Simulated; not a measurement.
# How the atoms sit in CsI

CsI, cubic, space group Fm3̄m (No. 225), a = 7.638 Å. This is the relaxed structure, by PBEsol.

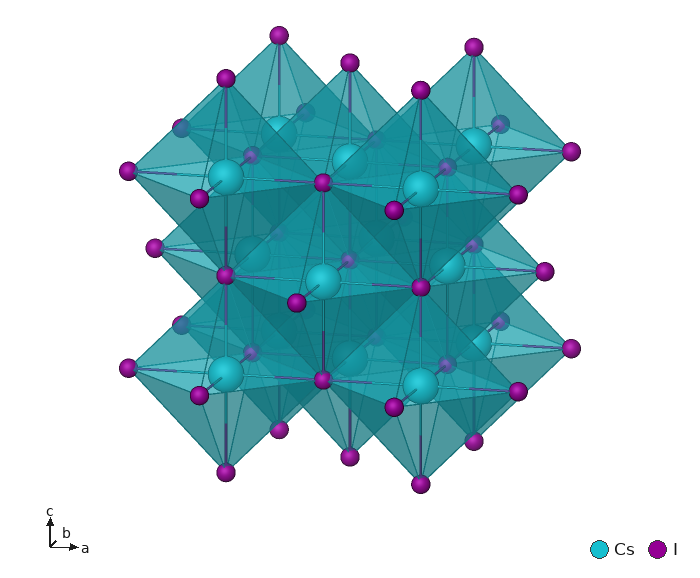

The Cs atoms sit inside the shaded polyhedra. The frame is the conventional cell. Atoms beyond the cell are drawn where they complete the neighbours of those inside.

Around each Cs lie six I, at the corners of a regular octahedron, 3.82 Å away. The CsI₆ octahedra share edges and corners with one another. Each I is bound to six Cs. Taken together, the bonds run through the whole crystal in three dimensions.

With 4 formula units in a cell of 445.5 Å³ the density is 3.87 g/cm³. CsI normally takes another structure (Pm3̄m).

Cost of the run (cell relaxation, PBEsol, CsI, 2 atoms, k-mesh 6×6×6, cutoff 420 eV): 6.3 s of wall time on 4 threads of Arm Neoverse N1, shared host.
